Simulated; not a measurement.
# Nd2C3: a trial structure relaxed

Where does this trial cell of Nd2C3 go when cell and atoms are let free?

Program: an electronic-structure code. Level of theory: DFT PBE, scalar-relativistic, plane waves, PAW; 4f electrons in the core of a trivalent norm-conserving potential. These are calculated values, not measurements.

1 further run of the same task is left out (it didn't finish).

## 1. The starting structure

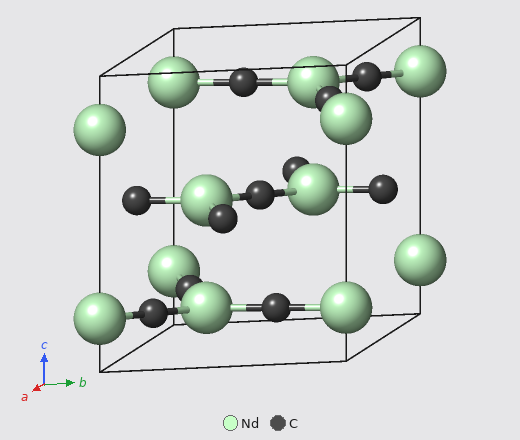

The starting structure, seen slightly off an axis (neodymium light green, carbon dark grey). Atoms on the faces are drawn again on the opposite ones. The cell drawn here is the conventional one.

Coordinates:

```cif
data_structure
_symmetry_space_group_name_H-M 'P 1'
_symmetry_Int_Tables_number 1
_cell_length_a 5.0284
_cell_length_b 5.0284
_cell_length_c 5.0284
_cell_angle_alpha 90.931
_cell_angle_beta 90.931
_cell_angle_gamma 90.931
_cell_volume 127.09
loop_
_atom_site_label
_atom_site_type_symbol
_atom_site_fract_x
_atom_site_fract_y
_atom_site_fract_z
_atom_site_occupancy
Nd1 Nd 0.81876 0.81876 0.81876 1
Nd2 Nd 0.18124 0.18124 0.18124 1
C1 C 0.00000 0.50000 0.00000 1
C2 C 0.00000 0.00000 0.50000 1
C3 C 0.50000 0.00000 0.00000 1
```

The cell is invented: species swapped into a database cell of Br2Cl3 (R-3m, No. 166), with Nd on the Br sites and C on the Cl sites. Lengths come from tabulated atomic sizes and are only a guess.

## 2. The guess as it stands, on a coarse mesh

The input, input.yaml:

```yaml
crystal:
  lattice:
    - [3.58436902, 2.06943642, 2.85557943]
    - [-3.58436902, 2.06943642, 2.85557943]
    - [0.0, -4.13887284, 2.85557943]
  atoms:
    - { symbol: Nd, position: [0.81875676, 0.81875676, 0.81875676] }
    - { symbol: Nd, position: [0.18124324, 0.18124324, 0.18124324] }
    - { symbol: C, position: [0.0, 0.5, 0.0] }
    - { symbol: C, position: [0.0, 0.0, 0.5] }
    - { symbol: C, position: [0.5, 0.0, 0.0] }
basis:
  ecutwfc: 660
kpoints:
  mp_grid: { grid: [3, 3, 3] }
hamiltonian:
  xc: pbe
  pseudopotentials:
    kind: paw
    paw: { Nd: "pseudopotentials/pbe/nc/lanthanide_3plus/Nd.nc.paw" }
scf:
  occupations: { method: gaussian, width: 0.1 }
  lower_state_search: "off"
output:
  forces: true
  stress: true
  eigenvalues: true
```

Command:

```bash
> dft run input.yaml --threads 1 --pin off --max-ram 2560MiB --backend cpu --events-out ev --progress --plain --runs-dir out
```

Standard output, shortened:

```text
Warning: RAYON_NUM_THREADS=1 ignored (pool sized by the plan → 1); use --threads N
Nd: read from a norm-conserving record beside PAW files; such a site has no one-centre terms, and under a hybrid no exact exchange with its core (scaled_semilocal), whatever hamiltonian.pseudopotentials.frozen_core_exchange says
[...]
Pseudopotentials: kind: paw
Pseudopotential: Nd, nc, valence charge 11, recommended cutoff 653.07327 eV (normal), <dir>
Pseudopotential: C, paw, valence charge 4, recommended cutoff 420 eV (normal), C.paw
Functional definition: PBE
[...]
Crystal: 5 atoms, lattice volume = 127.090 Å³
Basis set: ecut = 660 eV, 4895 PW (Γ), exchange–correlation on 90×90×90 points (8 copies of the dense FFT grid, shifted against one another)
Bands: 22, of which v1, the nominal top of the filled ones, is band 17 counted from 1 (16 counted from 0)
Symmetry: 12 space group operations
Space group: R-3m (ITA 166), of the structure as read, at distance tolerance 5.0e-5 Å
k-points: 6 of 27
[...]
SCF iter   1: F=—  HF=-2821.378778 eV  |F-HF|=—  |Δ(HF+E_count)|=         —  Δρ=6.15e-2  dr2=7.80e0  ethr=3.10e-3  ⟨swp⟩=5.7  Hψ=627  notcnv=0
[...]
SCF iter  10: F=-2818.720327 eV  HF=-2818.720327 eV  |F-HF|=3.23e-8  |Δ(HF+E_count)|=   4.39e-7  Δρ=4.73e-6  dr2=2.47e-8  ethr=2.94e-10  ⟨swp⟩=9.7  Hψ=774  notcnv=0
[...]
SCF converged after 10 iterations
Free energy (F): -2818.720327 eV
[...]
E sigma→0 (E₀):  -2818.702833 eV
Entropy (-TS):   -0.034988 eV (-6.998 meV/atom)
Fermi energy:    5.214991 eV
[...]
--- Forces (eV/Å), atoms counted from 1 ---
  atom   1  Nd    -0.00000000    -0.00000000    -1.94708288
  atom   2  Nd     0.00000000     0.00000000     1.94708288
  atom   3  C     -0.00000000    -0.00000000     0.00000000
  atom   4  C     -0.00000000     0.00000000     0.00000000
  atom   5  C      0.00000000    -0.00000000    -0.00000000
[...]
--- Stress (GPa, compression-positive) ---
       20.450610      -0.000000       0.000000
       -0.000000      20.450610       0.000000
        0.000000      -0.000000       2.432456
  P = ⅓ Tr σ = 14.4446 GPa (144.446 kbar)
--- Band table (eV; the first three rows and the last of 6) ---
  k-point 0: bands = ["-31.1942", "-31.0400", "-13.1979", "-13.1979", "-13.0033", "-12.9316", "-12.9316", "-11.9945", "-3.6718", "-1.3903", "-1.3903", "2.5440", "2.5440", "3.7663", "3.7663", "4.2902", "5.4204", "6.0713", "6.8520", "7.6294", "7.6294", "9.0223"]
[...]
```

Wall time 3.1 s (1 thread of Arm Neoverse V1, shared host); peak memory 0.35 GiB.

The probe gives pressure 14.4 GPa, largest force 1.95 eV/Å, gap on this mesh none (metal). A guess like this is first relaxed loosely on the coarse mesh.

## 3. A loose first relaxation

Edit input.yaml of step 2 so:

```diff
@@ -27 +27,6 @@
   eigenvalues: true
+relax:
+  adjacent_minimum: "off"
+  f_tol: 0.04
+  max_steps: 70
+  cell: { stress_tol: 0.4 }
```

Command:

```bash
> dft run input.yaml --threads 1 --pin off --max-ram 2560MiB --backend cpu --events-out ev --progress --plain --runs-dir out
```

Standard output:

```text
Warning: RAYON_NUM_THREADS=1 ignored (pool sized by the plan → 1); use --threads N
Nd: read from a norm-conserving record beside PAW files; such a site has no one-centre terms, and under a hybrid no exact exchange with its core (scaled_semilocal), whatever hamiltonian.pseudopotentials.frozen_core_exchange says
Engine: dft, aarch64-unknown-linux-gnu
[... 4 set-up lines as earlier in the session ...]
  parameter kappa = 0.804
  parameter beta = 0.06672455060314922
  exchange = pbe_x(kappa = kappa, mu = beta*pi^2/3)
  correlation = pbe_c(beta = beta)
Crystal: 5 atoms, lattice volume = 127.090 Å³
Basis set: ecut = 660 eV, 4895 PW (Γ), exchange–correlation on 90×90×90 points (8 copies of the dense FFT grid, shifted against one another)
Bands: 22, of which v1, the nominal top of the filled ones, is band 17 counted from 1 (16 counted from 0)
[... 2 set-up lines as earlier in the session ...]
k-points: 6 of 27
Non-local potential: Nd, projectors of the file, l = 0: 2, l = 1: 2, l = 2: 2, l = 3: 1
Non-local potential: C, projectors of the file, l = 0: 2, l = 1: 2, l = 2: 1
PAW form: soft (Blöchl's): semilocal exchange-correlation on the pseudo side does not see the compensation charge
PAW one-centre angular grid: C, 110 points (default); XC on 64 Gauss nodes
Initial density: superposition of atomic densities (chi_scale 0.1, normalization cell, long waves kept (reshape's long-wave potential 0.00 eV rms))
Initial wavefunctions: pseudopotential atomic-orbital guess
Functional: x = pbe(κ = 0.804, μ = 0.2195149727645171), c = pbe(β = 0.06672455060314922)
SCF iter   1: F=—  HF=-2821.378778 eV  |F-HF|=—  |Δ(HF+E_count)|=         —  Δρ=6.15e-2  dr2=7.80e0  ethr=3.10e-3  ⟨swp⟩=5.7  Hψ=627  notcnv=0
preconditioner: auto → Kerker (q_TF=auto, 2.190 Å⁻¹)  [metal: Δε(μ)=0.036 eV  Ē_g=5.311 eV  σ=0.100 eV  W_gap=0.20  n_scr=24 (ndim 8)  ℏωp=14.0 eV  f_vac=0.000  D(μ)=5.94/eV (n_scr^D=56)]
SCF iter   2: F=—  HF=-2819.746584 eV  |F-HF|=—  |Δ(HF+E_count)|=    1.63e0  Δρ=3.20e-2  dr2=3.10e0  ethr=3.10e-3  ⟨swp⟩=3.0  Hψ=271  notcnv=0  defer=2
SCF iter   3: F=—  HF=-2818.771411 eV  |F-HF|=—  |Δ(HF+E_count)|=   9.75e-1  Δρ=1.06e-2  dr2=4.56e-1  ethr=3.10e-3  ⟨swp⟩=4.0  Hψ=276  notcnv=0  defer=2
SCF iter   4: F=—  HF=-2818.691497 eV  |F-HF|=—  |Δ(HF+E_count)|=   7.99e-2  Δρ=4.50e-3  dr2=8.59e-2  ethr=1.34e-3  ⟨swp⟩=2.8  Hψ=227  notcnv=0  defer=2
SCF iter   5: F=—  HF=-2818.705220 eV  |F-HF|=—  |Δ(HF+E_count)|=   1.37e-2  Δρ=1.74e-3  dr2=9.89e-3  ethr=2.53e-4  ⟨swp⟩=2.5  Hψ=219  notcnv=0  defer=2
SCF iter   6: F=—  HF=-2818.717967 eV  |F-HF|=—  |Δ(HF+E_count)|=   1.27e-2  Δρ=5.04e-4  dr2=5.28e-4  ethr=2.91e-5  ⟨swp⟩=2.0  Hψ=217  notcnv=0  defer=2
SCF iter   7: F=—  HF=-2818.720111 eV  |F-HF|=—  |Δ(HF+E_count)|=   2.14e-3  Δρ=1.48e-4  dr2=4.15e-5  ethr=1.55e-6  ⟨swp⟩=2.3  Hψ=239  notcnv=0  defer=2
SCF iter   8: F=—  HF=-2818.720314 eV  |F-HF|=—  |Δ(HF+E_count)|=   2.02e-4  Δρ=4.69e-5  dr2=4.83e-6  ethr=1.22e-7  ⟨swp⟩=2.0  Hψ=222  notcnv=0  defer=2
SCF iter   9: F=—  HF=-2818.720326 eV  |F-HF|=—  |Δ(HF+E_count)|=   1.28e-5  Δρ=1.51e-5  dr2=2.84e-7  ethr=1.42e-8  ⟨swp⟩=2.0  Hψ=201  notcnv=0  defer=2
SCF iter  10: F=-2818.720327 eV  HF=-2818.720327 eV  |F-HF|=3.23e-8  |Δ(HF+E_count)|=   4.39e-7  Δρ=4.73e-6  dr2=2.47e-8  ethr=2.94e-10  ⟨swp⟩=9.7  Hψ=774  notcnv=0
SCF 1 converged in 10 iterations: F = -2818.720327 eV  dr2 = 2.47e-8
relax step   1: F+E_penalty+E_count = -2818.72032690 eV  Δ(F+E_penalty+E_count) = +0.000e0 eV  max|allowed force component| = 1.947e0 eV/Å  Δτ_max = 0.0000 Å  P = +14.445 GPa  Ω = 127.090 Å³  (10 SCF iters, dr2 threshold 1.00e-7 eV, accepted)
Crystal: 5 atoms, lattice volume = 139.700 Å³
Basis set: ecut = 660 eV, 5371 PW (Γ), exchange–correlation on 90×90×90 points (8 copies of the dense FFT grid, shifted against one another)
Initial density: handed on by an earlier stage of this run
Initial wavefunctions: those handed on with the density
iter 1 solved again at ethr=3.05e-3 eV; its pass at ethr=3.10e-3 eV (dr2=1.04e0 eV) is discarded
SCF iter   1: F=—  HF=-2820.564118 eV  |F-HF|=—  |Δ(HF+E_count)|=         —  Δρ=2.18e-2  dr2=1.05e0  ethr=3.05e-3  ⟨swp⟩=1.0  Hψ=938  notcnv=0
preconditioner: auto → LDOS  [insulator: Δε(μ)=0.213 eV  Ē_g=4.633 eV  σ=0.100 eV  W_gap=0.79  n_scr=24 (ndim 8)  ℏωp=13.3 eV  f_vac=0.113  D(μ)=2.17/eV (n_scr^D=6)  ε∞_Penn≈9.3  β→1.0]
SCF iter   2: F=—  HF=-2820.342745 eV  |F-HF|=—  |Δ(HF+E_count)|=   2.21e-1  Δρ=9.62e-3  dr2=1.31e-1  ethr=3.05e-3  ⟨swp⟩=3.2  Hψ=271  notcnv=0
SCF iter   3: F=—  HF=-2820.312799 eV  |F-HF|=—  |Δ(HF+E_count)|=   2.99e-2  Δρ=1.79e-3  dr2=5.28e-3  ethr=3.85e-4  ⟨swp⟩=2.7  Hψ=258  notcnv=0  defer=1
SCF iter   4: F=—  HF=-2820.312802 eV  |F-HF|=—  |Δ(HF+E_count)|=   2.90e-6  Δρ=3.20e-4  dr2=1.36e-4  ethr=1.55e-5  ⟨swp⟩=2.0  Hψ=232  notcnv=0  defer=1
SCF iter   5: F=—  HF=-2820.312819 eV  |F-HF|=—  |Δ(HF+E_count)|=   1.70e-5  Δρ=5.69e-5  dr2=4.68e-6  ethr=3.99e-7  ⟨swp⟩=2.3  Hψ=209  notcnv=0  defer=1
SCF iter   6: F=-2820.312822 eV  HF=-2820.312822 eV  |F-HF|=5.28e-8  |Δ(HF+E_count)|=   3.27e-6  Δρ=9.51e-6  dr2=1.18e-7  ethr=1.47e-9  ⟨swp⟩=9.3  Hψ=793  notcnv=0
SCF 2 converged in 6 iterations: F = -2820.312822 eV  dr2 = 1.18e-7
relax step   2: F+E_penalty+E_count = -2820.31282203 eV  Δ(F+E_penalty+E_count) = -1.592e0 eV  max|allowed force component| = 1.018e0 eV/Å  Δτ_max = 0.1949 Å  P = +5.382 GPa  Ω = 139.700 Å³  energy of the carried Pulay correction = -4.584e-4 eV  (6 SCF iters, dr2 threshold 5.00e-7 eV, accepted)
Crystal: 5 atoms, lattice volume = 142.432 Å³
Basis set: ecut = 660 eV, 5441 PW (Γ), exchange–correlation on 90×90×90 points (8 copies of the dense FFT grid, shifted against one another)
iter 1 solved again at ethr=2.30e-3 eV; its pass at ethr=3.10e-3 eV (dr2=7.83e-1 eV) is discarded
SCF iter   1: F=—  HF=-2821.130852 eV  |F-HF|=—  |Δ(HF+E_count)|=         —  Δρ=2.00e-2  dr2=7.94e-1  ethr=2.30e-3  ⟨swp⟩=1.0  Hψ=947  notcnv=0
preconditioner: auto → Resta (q_TF=auto, 2.149 Å⁻¹)  ε∞=9.7  [insulator: Δε(μ)=0.230 eV  Ē_g=4.486 eV  σ=0.100 eV  W_gap=0.83  n_scr=24 (ndim 8)  ℏωp=13.2 eV  f_vac=0.000  D(μ)=2.16/eV (n_scr^D=12)  ε∞_Penn≈9.7]
SCF iter   2: F=—  HF=-2820.976339 eV  |F-HF|=—  |Δ(HF+E_count)|=   1.55e-1  Δρ=8.77e-3  dr2=1.37e-1  ethr=2.30e-3  ⟨swp⟩=2.2  Hψ=195  notcnv=0
SCF iter   3: F=—  HF=-2820.958601 eV  |F-HF|=—  |Δ(HF+E_count)|=   1.77e-2  Δρ=2.12e-3  dr2=4.96e-3  ethr=4.04e-4  ⟨swp⟩=2.5  Hψ=249  notcnv=0
SCF iter   4: F=—  HF=-2820.959775 eV  |F-HF|=—  |Δ(HF+E_count)|=   1.17e-3  Δρ=4.38e-4  dr2=4.88e-4  ethr=1.46e-5  ⟨swp⟩=2.3  Hψ=242  notcnv=0
SCF iter   5: F=—  HF=-2820.960039 eV  |F-HF|=—  |Δ(HF+E_count)|=   2.64e-4  Δρ=1.17e-4  dr2=2.12e-5  ethr=1.43e-6  ⟨swp⟩=2.5  Hψ=228  notcnv=0
SCF iter   6: F=—  HF=-2820.960089 eV  |F-HF|=—  |Δ(HF+E_count)|=   4.98e-5  Δρ=2.68e-5  dr2=1.61e-6  ethr=6.23e-8  ⟨swp⟩=2.2  Hψ=225  notcnv=0
SCF iter   7: F=-2820.960092 eV  HF=-2820.960092 eV  |F-HF|=1.14e-7  |Δ(HF+E_count)|=   3.17e-6  Δρ=6.84e-6  dr2=1.00e-7  ethr=1.47e-9  ⟨swp⟩=8.5  Hψ=688  notcnv=0
SCF 3 converged in 7 iterations: F = -2820.960092 eV  dr2 = 1.00e-7
relax step   3: F+E_penalty+E_count = -2820.96009245 eV  Δ(F+E_penalty+E_count) = -6.473e-1 eV  max|allowed force component| = 5.163e-1 eV/Å  Δτ_max = 0.1924 Å  P = +0.911 GPa  Ω = 142.432 Å³  energy of the carried Pulay correction = -5.521e-4 eV  (7 SCF iters, dr2 threshold 5.00e-7 eV, accepted)
[... 12 lines left out ...]
relax step   4: F+E_penalty+E_count = -2821.21727864 eV  Δ(F+E_penalty+E_count) = -2.572e-1 eV  max|allowed force component| = 1.884e-1 eV/Å  Δτ_max = 0.1410 Å  P = -1.062 GPa  Ω = 138.288 Å³  energy of the carried Pulay correction = -4.093e-4 eV  (7 SCF iters, dr2 threshold 5.00e-7 eV, accepted)
[... 12 lines left out ...]
relax step   5: F+E_penalty+E_count = -2821.36719432 eV  Δ(F+E_penalty+E_count) = -1.499e-1 eV  max|allowed force component| = 6.232e-2 eV/Å  Δτ_max = 0.0830 Å  P = -1.231 GPa  Ω = 131.103 Å³  energy of the carried Pulay correction = -1.507e-4 eV  (7 SCF iters, dr2 threshold 5.00e-7 eV, accepted)
[... 11 lines left out ...]
relax step   6: F+E_penalty+E_count = -2821.46407182 eV  Δ(F+E_penalty+E_count) = -9.688e-2 eV  max|allowed force component| = 4.763e-2 eV/Å  Δτ_max = 0.0431 Å  P = -0.690 GPa  Ω = 123.680 Å³  energy of the carried Pulay correction = +1.319e-4 eV  (6 SCF iters, dr2 threshold 5.00e-7 eV, accepted)
[... 12 lines left out ...]
relax step   7: F+E_penalty+E_count = -2821.48617305 eV  Δ(F+E_penalty+E_count) = -2.210e-2 eV  max|allowed force component| = 3.234e-2 eV/Å  Δτ_max = 0.0127 Å  P = -0.258 GPa  Ω = 119.943 Å³  energy of the carried Pulay correction = +2.806e-4 eV  (7 SCF iters, dr2 threshold 5.00e-7 eV, accepted)
Initial wavefunctions: pseudopotential atomic-orbital guess (no wavefunctions were taken with the density)
iter 1 solved again at ethr=3.85e-7 eV; its pass at ethr=3.10e-3 eV (dr2=1.31e-4 eV) is discarded
SCF iter   1: F=—  HF=-2821.487397 eV  |F-HF|=—  |Δ(HF+E_count)|=         —  Δρ=1.19e-4  dr2=1.28e-6  ethr=3.85e-7  ⟨swp⟩=4.0  Hψ=1027  notcnv=0
preconditioner: auto → Resta (q_TF=auto, 2.211 Å⁻¹)  ε∞=10.3  [insulator: Δε(μ)=0.202 eV  Ē_g=4.724 eV  σ=0.100 eV  W_gap=0.59  n_scr=24 (ndim 8)  ℏωp=14.4 eV  f_vac=0.000  D(μ)=4.37/eV (n_scr^D=24)  ε∞_Penn≈10.3]
SCF iter   2: F=—  HF=-2821.487371 eV  |F-HF|=—  |Δ(HF+E_count)|=   2.66e-5  Δρ=6.18e-5  dr2=3.38e-7  ethr=3.75e-9  ⟨swp⟩=2.5  Hψ=238  notcnv=0
SCF iter   3: F=—  HF=-2821.487374 eV  |F-HF|=—  |Δ(HF+E_count)|=   2.80e-6  Δρ=4.87e-6  dr2=2.74e-8  ethr=9.94e-10  ⟨swp⟩=2.0  Hψ=236  notcnv=0
iter 4 did not close the SCF: its close was put off for the readings that it lacked (scf_convergence_deferred on its scf_iter line)
SCF iter   4: F=-2821.487374 eV  HF=-2821.487374 eV  |F-HF|=2.06e-10  |Δ(HF+E_count)|=   1.09e-9  Δρ=1.48e-6  dr2=2.37e-9  ethr=8.05e-11  ⟨swp⟩=2.0  Hψ=183  notcnv=0
iter 5 did not close the SCF: its close was put off for the readings that it lacked (scf_convergence_deferred on its scf_iter line)
SCF iter   5: F=-2821.487374 eV  HF=-2821.487374 eV  |F-HF|=9.41e-11  |Δ(HF+E_count)|=  4.45e-10  Δρ=2.91e-7  dr2=2.21e-10  ethr=6.96e-12  ⟨swp⟩=2.7  Hψ=236  notcnv=0
SCF iter   6: F=-2821.487374 eV  HF=-2821.487374 eV  |F-HF|=7.28e-12  |Δ(HF+E_count)|=  1.29e-10  Δρ=1.67e-7  dr2=3.39e-11  ethr=1.00e-12  ⟨swp⟩=2.8  Hψ=502  notcnv=0
SCF 8 converged in 6 iterations: F = -2821.487374 eV  dr2 = 3.39e-11
relax step   8: F+E_penalty+E_count = -2821.48737360 eV  Δ(F+E_penalty+E_count) = -1.201e-3 eV  max|allowed force component| = 3.223e-2 eV/Å  Δτ_max = 0.0000 Å  P = -0.230 GPa  Ω = 119.943 Å³  stress off target by 2.86e-1 GPa  SCF on the basis re-selected at this cell (its energy is not comparable with the rows above)  (6 SCF iters)
basis re-selected at this cell: Δ(F+E_penalty+E_count) = -1.201e-3 eV, ΔP = +0.027 GPa vs the last step (what re-selecting the basis moved, of the pressure what is left beyond the Pulay correction that the steps carried, after the strain that the cell walked since its last selection, with what the two solves' SCF thresholds leave and, on support functions, any second-order correction that the steps lacked; it is no measure of the basis error at this ecutwfc). This SCF's stress stands 2.86e-1 GPa from its target on what of the cell is left free (relax.cell.stress_tol is 4.00e-1 GPa) and its largest allowed force component is 3.22e-2 eV/Å (relax.f_tol is 4.00e-2 eV/Å): within both
SCF converged after 6 iterations
Free energy (F): -2821.487374 eV
Harris-Foulkes:  -2821.487374 eV  (|F-HF|=7.28e-12)
Internal energy: -2821.465508 eV  (E = F + TS)
E sigma→0 (E₀):  -2821.476441 eV
Entropy (-TS):   -0.021865 eV (-4.373 meV/atom)
Fermi energy:    6.150694 eV
--- Per-component energies (eV) ---
  E_band       = -216.232227
  E_kinetic    = 722.033030
  E_local      = -1441.038219  (includes V_loc(G=0)·N_el)
  E_nonlocal   = 190.323490
  E_hartree    = 427.232031
  E_xc         = -645.177473
  E_vxc        = -527.303954  (∫ρ·V_xc dr)
  E_paw        = -293.593210  (= ΣΔE_a)
  E_vpaw       = -14.710586  (= ΣTr[D̂ρ^β])
  E_aug_tail   = 0.000001  (compensation charges beyond the density's cutoff)
  E_ewald      = -1781.245159
  E_smearing   = -0.021865  (= −TS)
  E_closure    = -0.000000  (closes the sum)
  Σ components = -2821.487374   (vs F -2821.487374, Δ=0.00e0)
--- Forces (eV/Å), atoms counted from 1 ---
  atom   1  Nd     0.00000000    -0.00000000     0.03223024
  atom   2  Nd     0.00000000     0.00000000    -0.03223024
  atom   3  C      0.00000000    -0.00000000     0.00000000
  atom   4  C     -0.00000000     0.00000000     0.00000000
  atom   5  C      0.00000000     0.00000000     0.00000000
  max |Σ_I F_I| component: 6.94e-18 eV/Å
--- Stress (GPa, compression-positive) ---
       -0.286235       0.000000      -0.000000
        0.000000      -0.286235       0.000000
       -0.000000       0.000000      -0.118460
  P = ⅓ Tr σ = -0.2303 GPa (-2.303 kbar)
--- Band table (eV; the first three rows and the last of 6) ---
  k-point 0: bands = ["-30.7212", "-30.6089", "-12.7428", "-11.9192", "-11.9192", "-11.8996", "-11.8996", "-11.6762", "-2.9095", "-1.1242", "-1.1242", "3.6703", "3.6703", "5.2997", "5.3074", "5.3074", "5.8713", "6.2290", "8.1656", "8.1656", "8.4645", "9.2199"]
  k-point 1: bands = ["-30.6967", "-30.6332", "-12.5188", "-11.9618", "-11.9558", "-11.9402", "-11.9078", "-11.8582", "-2.4844", "-1.4956", "-1.2049", "4.1046", "4.3582", "5.0458", "5.1252", "5.4584", "5.9109", "6.6017", "7.2654", "7.7655", "8.0663", "9.1694"]
  k-point 2: bands = ["-30.6937", "-30.6354", "-12.5217", "-12.0673", "-11.9618", "-11.9526", "-11.8651", "-11.8120", "-2.1458", "-1.6003", "-1.4447", "4.6250", "4.8429", "5.0264", "5.2847", "5.5826", "5.9659", "6.3818", "6.7547", "7.0066", "7.6079", "8.5448"]
  k-point 5: bands = ["-30.6947", "-30.6335", "-12.5241", "-12.0337", "-11.9780", "-11.9381", "-11.8977", "-11.8499", "-2.0135", "-1.6485", "-1.3886", "4.2592", "4.3892", "4.7897", "5.4595", "5.7342", "5.9394", "6.5431", "7.1788", "7.7142", "7.8472", "9.0697"]
--- Relaxed structure (7 steps of the walk, 7 accepted, 1 SCFs on fresh bases) ---
  F+E_penalty+E_count = -2821.48737360 eV   max|allowed force component| = 3.223e-2 eV/Å   (the final SCF, on the basis selected at the relaxed cell)
  cell:  # Å, volume = 119.9433 Å³
    - [3.902841460156137, 2.253306567625578, 2.2731267378909585]
    - [-3.902841460156137, 2.253306567625578, 2.2731267378909585]
    - [-4.214281218297587e-17, -4.506613135251156, 2.2731267378909585]
  atoms:
    - { symbol: Nd, position: [0.7438390795522852, 0.7438390795522852, 0.7438390795522852] }
    - { symbol: Nd, position: [0.2561609204477147, 0.2561609204477147, 0.2561609204477147] }
    - { symbol: C, position: [2.7755575615628914e-17, 0.5, 0.0] }
    - { symbol: C, position: [0.0, 0.0, 0.5] }
    - { symbol: C, position: [0.5, 2.7755575615628914e-17, 0.0] }
```

Wall time 23 s (1 thread of Arm Neoverse V1, shared host); peak memory 0.37 GiB.

Step by step:

| step | energy from step 1 (eV/cell) | largest force component (eV/Å) | pressure (GPa) | volume (Å³) |
| --- | --- | --- | --- | --- |
| 1 | 0.0000 | 1.9471 | 14.44 | 127.09 |
| 2 | -1.5925 | 1.0181 | 5.38 | 139.70 |
| 3 | -2.2398 | 0.5163 | 0.91 | 142.43 |
| 4 | -2.4970 | 0.1884 | -1.06 | 138.29 |
| 5 | -2.6469 | 0.0623 | -1.23 | 131.10 |
| 6 | -2.7437 | 0.0476 | -0.69 | 123.68 |
| 7 | -2.7658 | 0.0323 | -0.26 | 119.94 |
| 8 | -2.7670 | 0.0322 | -0.23 | 119.94 |

Step 1 is the start. Step 8 repeats the geometry before it on a plane-wave basis chosen anew for that cell, so its energy need not be comparable with the rows above.

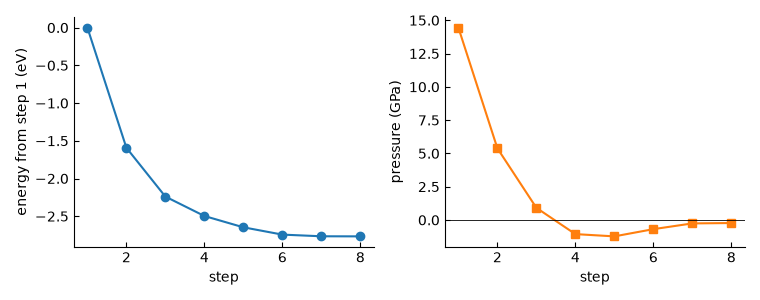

Energy and pressure along the relaxation.

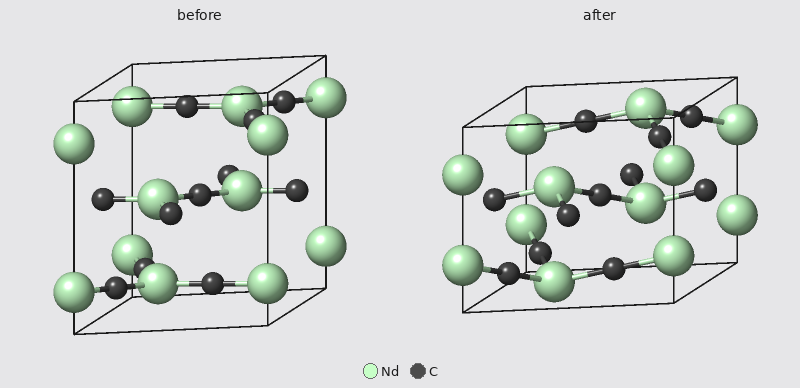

The structure before (left) and after (right) the relaxation, drawn at the same scale.

Lengths and angles in the start's conventional setting:

|  | before | after | change |
| --- | --- | --- | --- |
| a (Å) | 7.169 | 7.806 | +8.9 % |
| b (Å) | 7.169 | 7.806 | +8.9 % |
| c (Å) | 8.567 | 6.819 | -20.4 % |
| volume (Å³/atom) | 25.42 | 23.99 | -5.6 % |
| shortest distance (Å) | 2.073 | 2.334 | +12.6 % |
| space group (0.01 Å) | R-3m | R-3m | same |

Forces and stress were held to the start's 12 operations: a distortion of lower symmetry was not tested.

(Continued in part 2 of 2.)
